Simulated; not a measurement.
# HfRh3: relaxation and properties, part 3 of 3

Aim: for HfRh3, find the equilibrium cell, see whether it has a gap, which orbitals make up the states near it and how charge is shared and compare with the cell as listed.

DFT PBE, scalar-relativistic, plane waves, PAW. Earlier steps stand in the parts before.

### Step 4. Static run: bands, density of states and charges

Contents of input.yaml:

```yaml
crystal:
  lattice:
    - [3.9461906572, 0.0, 0.0]
    - [0.0, 3.9461906572, 0.0]
    - [0.0, 0.0, 3.9461906572]
  atoms:
    - { symbol: Hf, position: [0.0, 0.0, 0.0] }
    - { symbol: Rh, position: [0.0, 0.5, 0.5] }
    - { symbol: Rh, position: [0.5, 0.0, 0.5] }
    - { symbol: Rh, position: [0.5, 0.5, 0.0] }
basis:
  ecutwfc: 420
kpoints:
  mp_grid: { grid: [12, 12, 12] }
  band_path:
    path:
      - [[0.0, 0.0, 0.0], [0.0, 0.5, 0.0], [0.5, 0.5, 0.0], [0.0, 0.0, 0.0], [0.5, 0.5, 0.5], [0.0, 0.5, 0.0]]
      - [[0.5, 0.5, 0.5], [0.5, 0.5, 0.0]]
    npoints: 14
hamiltonian:
  xc: pbe
scf:
  occupations: { method: gaussian, width: 0.1 }
  n_extra_bands: 10
output:
  forces: true
  stress: true
  eigenvalues: true
  populations: true
  dos: { projected: true, de: 0.02, nscf_kmesh: { grid: [18, 18, 18] } }
  bader: true
  write_density: true
  write_potential: true
  elf: true
  volumetric_format: npy
```

On the command line:

```sh
> dft run input.yaml --threads 1 --pin off --max-ram 2560MiB --backend cpu --events-out ev --progress --plain --runs-dir out
```

Standard output (excerpt; [...] marks lines left out):

```text
Warning: RAYON_NUM_THREADS=1 ignored (pool sized by the plan → 1); use --threads N
scf.n_extra_bands = 10 over 39 filled bands (N_el = 77.0): the run solves 49 bands
[...]
Pseudopotentials: kind: paw
Pseudopotential: Hf, paw, valence charge 26, recommended cutoff 420 eV (normal), Hf.paw
Pseudopotential: Rh, paw, valence charge 17, recommended cutoff 420 eV (normal), Rh.paw
Functional definition: PBE
[...]
Crystal: 4 atoms, lattice volume = 61.452 Å³
[...]
--- Band table (eV; the first three rows and the last of 84) ---
[...]
--- Löwdin populations: 4 sites ---
  site symbol       q [e]
     0     Hf     25.7799
     1     Rh     16.9571
     2     Rh     16.9571
     3     Rh     16.9571
  spilling = 0.004528 (of n_electrons = 77.000000)
--- Bader charges: 4 sites ---
  site symbol  charge [e]  shift [e]
     0     Hf      1.6894     0.0006
     1     Rh     -0.5631     0.0002
     2     Rh     -0.5631     0.0002
     3     Rh     -0.5631     0.0002
  estimated error of the sums over rays = 3.1e-4 e
```

Run time: 1.8 min. Hardware: 1 thread of Arm Neoverse N1, shared host; peak memory 0.67 GiB.

Per atom:

```
atom  Löwdin electrons  Bader charge (e)  Bader volume (Å³)
 Hf1             25.78             +1.69               12.2
 Rh2             16.96             -0.56               16.4
 Rh3             16.96             -0.56               16.4
 Rh4             16.96             -0.56               16.4
```

The Löwdin counts miss 0.35 of the 77 electrons, which the atomic orbitals do not span, so they are no charges.

From bands.tsv, the levels nearest the Fermi level at the path's corners, in eV from the Fermi level:

| point | band 35 | band 36 | band 37 | band 38 | band 39 | band 40 | band 41 | band 42 |
| --- | --- | --- | --- | --- | --- | --- | --- | --- |
| Γ | -0.22 | 0.64 | 1.10 | 1.10 | 1.10 | 3.66 | 3.66 | 3.66 |
| X | -1.09 | -1.03 | -1.03 | -0.92 | 0.02 | 1.10 | 1.98 | 1.98 |
| M | -1.50 | -1.35 | -1.35 | -1.31 | -0.83 | -0.67 | 2.72 | 2.72 |
| Γ | -0.22 | 0.64 | 1.10 | 1.10 | 1.10 | 3.66 | 3.66 | 3.66 |
| R | -1.55 | 0.71 | 0.71 | 0.71 | 0.97 | 1.41 | 1.41 | 1.41 |
| X | -1.09 | -1.03 | -1.03 | -0.92 | 0.02 | 1.10 | 1.98 | 1.98 |
| R | -1.55 | 0.71 | 0.71 | 0.71 | 0.97 | 1.41 | 1.41 | 1.41 |
| M | -1.50 | -1.35 | -1.35 | -1.31 | -0.83 | -0.67 | 2.72 | 2.72 |

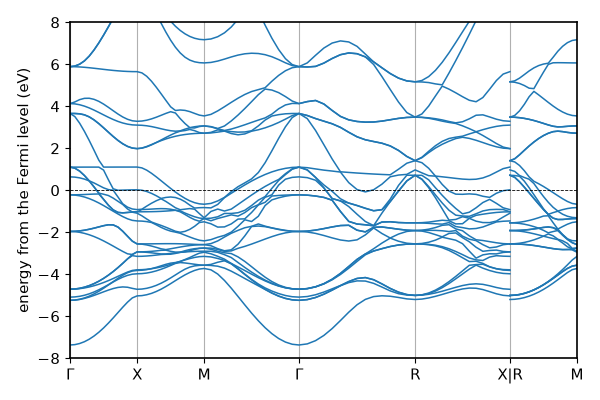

Bands along the path. Deeper bands lie below the window drawn.

States per cell in windows of 1 eV, from dos.tsv and pdos.tsv (zero at the Fermi level):

```
from  to  total  Hf 5d  Rh 5s  Rh 4d
  -7  -6   0.28   0.00   0.17   0.01
  -6  -5   0.83   0.06   0.34   0.21
  -5  -4   5.67   0.72   0.64   3.96
  -4  -3   5.60   0.56   0.21   4.72
  -3  -2   5.68   0.39   0.25   4.89
  -2  -1   7.76   0.69   0.28   6.63
  -1   0   5.18   0.48   0.16   4.22
   0   1   2.70   0.23   0.08   2.19
   1   2   0.26   0.05   0.03   0.11
   2   3   4.32   2.26   0.49   1.24
   3   4   3.44   2.01   0.27   0.96
   4   5   1.58   0.98   0.17   0.23
   5   6   0.94   0.51   0.08   0.14
```

A further 46 or so states lie below the table's range.

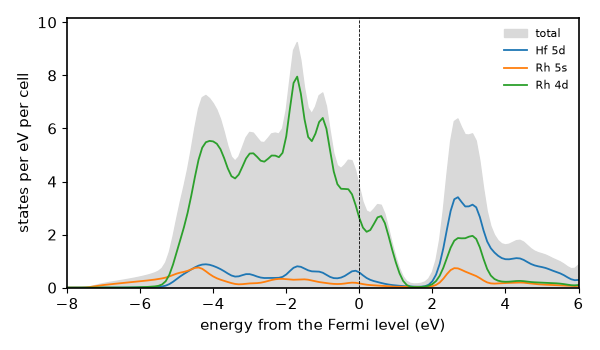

Total and projected density of states, smoothed over about 0.40 eV.

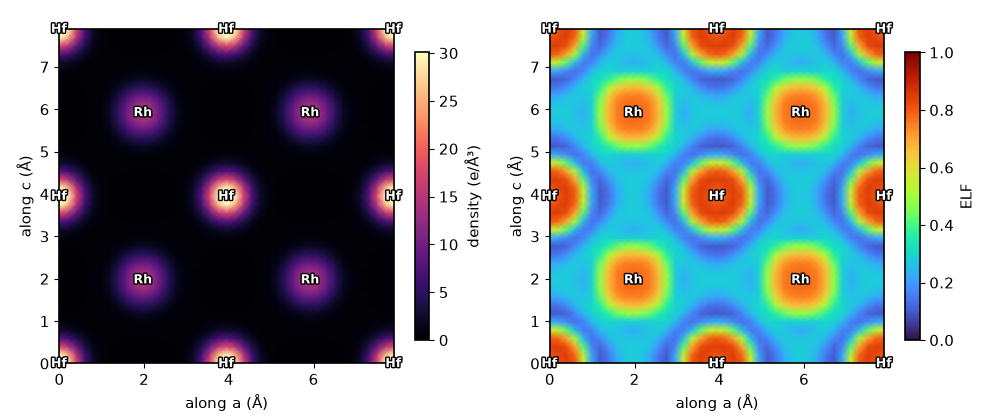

Density (left) and ELF (right) in a lattice plane of the grid's cell (edges 3.95 and 3.95 Å, at 0.000 of the third edge), which holds Hf and Rh. Only atoms in the plane are labelled; the density scale stops at 30.06 e/Å³. Both are smooth fields of the valence electrons: close to the nuclei they are not physical.

### Step 5. The cell as listed, for comparison

Contents of input.yaml:

```yaml
crystal:
  lattice:
    - [3.911, 0.0, 0.0]
    - [0.0, 3.911, 0.0]
    - [0.0, 0.0, 3.911]
  atoms:
    - { symbol: Hf, position: [0.0, 0.0, 0.0] }
    - { symbol: Rh, position: [0.0, 0.5, 0.5] }
    - { symbol: Rh, position: [0.5, 0.0, 0.5] }
    - { symbol: Rh, position: [0.5, 0.5, 0.0] }
basis:
  ecutwfc: 420
kpoints:
  mp_grid: { grid: [12, 12, 12] }
hamiltonian:
  xc: pbe
scf:
  occupations: { method: gaussian, width: 0.1 }
output:
  forces: true
  stress: true
  eigenvalues: true
  populations: true
```

On the command line:

```sh
> dft run input.yaml --threads 1 --pin off --max-ram 2560MiB --backend cpu --events-out ev --progress --plain --runs-dir out
```

Standard output (excerpt; [...] marks lines left out):

```text
Warning: RAYON_NUM_THREADS=1 ignored (pool sized by the plan → 1); use --threads N
[...]
Pseudopotentials: kind: paw
Pseudopotential: Hf, paw, valence charge 26, recommended cutoff 420 eV (normal), Hf.paw
Pseudopotential: Rh, paw, valence charge 17, recommended cutoff 420 eV (normal), Rh.paw
Functional definition: PBE
[...]
Crystal: 4 atoms, lattice volume = 59.822 Å³
[...]
  atom   4  Rh     0.00000000     0.00000000     0.00000000
[...]
--- Stress (GPa, compression-positive) ---
        6.256821       0.000000      -0.000000
        0.000000       6.256821       0.000000
        0.000000       0.000000       6.256821
  P = ⅓ Tr σ = 6.2568 GPa (62.568 kbar)
--- Band table (eV; the first three rows and the last of 84) ---
[...]
--- Löwdin populations: 4 sites ---
  site symbol       q [e]
     0     Hf     25.8096
     1     Rh     16.9484
     2     Rh     16.9484
     3     Rh     16.9484
  spilling = 0.004484 (of n_electrons = 77.000000)
```

Wall time 29 s (1 thread of Arm Neoverse N1, shared host); peak memory 0.5 GiB.

Per atom:

```
atom  Löwdin electrons
 Hf1             25.81
 Rh2             16.95
 Rh3             16.95
 Rh4             16.95
```

The Löwdin counts miss 0.35 of the 77 electrons, which the atomic orbitals do not span, so they are no charges.

### Step 6. What came out

This closing draws on all 3 parts. Changes of volume or cell count from the first structure of part 1.

```
                                                               quantity                                                                      value
                                                           relaxed cell  a = 3.946 Å, b = 3.946 Å, c = 3.946 Å, α = 90.00°, β = 90.00°, γ = 90.00°
                                                   space group (0.01 Å)                                                            Pm-3m (No. 221)
                                                                 volume                                                              15.36 Å³/atom
formation energy (elements from runs with the same settings, not shown)                                                              -0.72 eV/atom
                                                                    gap                                                               none (metal)
                                              states at the Fermi level                                                       3.71 per eV per cell
                                                          Bader charges                                                       Hf +1.69, Rh -0.56 e
                                                            listed cell             7.6 meV/atom above the relaxed cell, 6.3 GPa, gap none (metal)
```

What this shows: The cell grew by 2.7 % in volume on relaxing. PBE usually gives cells somewhat too large. It comes out metallic. Of the projected weight within 0.25 eV of the Fermi level, the largest part is Rh 4d (72 %). Bader charges reach 1.7 e, so charge transfer in this metal is strong. Held at the listed cell, the crystal is under 6.3 GPa and lies 7.6 meV/atom higher. Spin-orbit coupling is left out, which matters for the bands of Hf.
